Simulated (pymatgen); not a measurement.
# InGaAs₂: X-ray and neutron lines compared

InGaAs₂, tetragonal, space group P4̄m2 (No. 115), with a = 4.225 Å and c = 5.962 Å (computed by DFT). The two patterns below are simulations from the same structure, for Co Kα radiation (1.7903 Å) and neutrons of 2.52 Å (without magnetic scattering). The axis Q = 4π sin θ/λ doesn’t depend on the wavelength, so lines of the same planes stand at the same place.

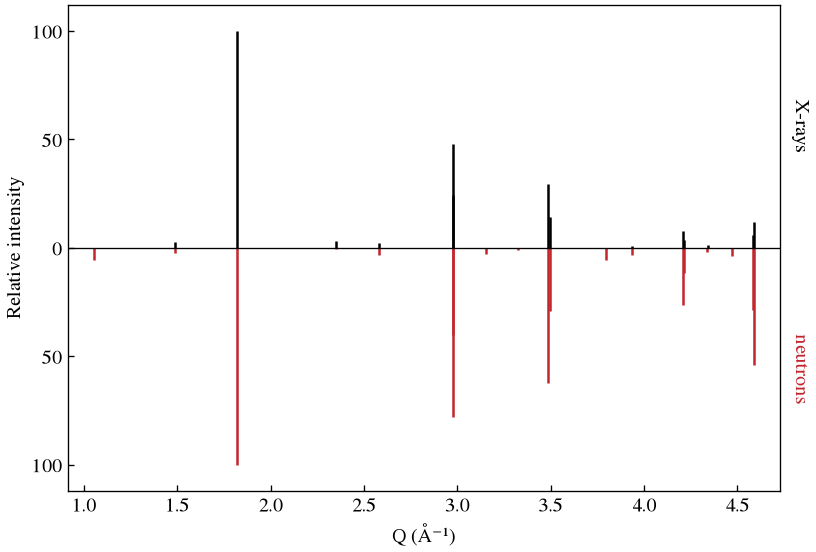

(101), at d = 3.447 Å, is the strongest line with both in the range shown. (213) goes from 12 % with X-rays to 54 % with neutrons. X-rays scatter from electrons, so In with 49 of them outweighs Ga with 31, and the atoms' scattering falls off towards high Q. Neutrons scatter from nuclei, without such a fall-off, and with scattering lengths that have nothing to do with the number of electrons: 4.1 fm for In, 6.6 fm for As and 7.3 fm for Ga. The X-ray pattern was computed with the atoms at rest, the neutron pattern with B factors of 0.8 to 1.3 Å². Both patterns are scaled to their strongest line in the range shown; lines under about 1 % are missing. Whether InGaAs₂ takes this structure at room conditions isn't tested here.

Run times and hardware (pymatgen, InGaAs2), all on 1 thread of Arm Neoverse V1, shared host:

| run | wall time |
| --- | --- |
| X-ray powder pattern | 1.4 s |
| neutron powder pattern | 1.6 s |
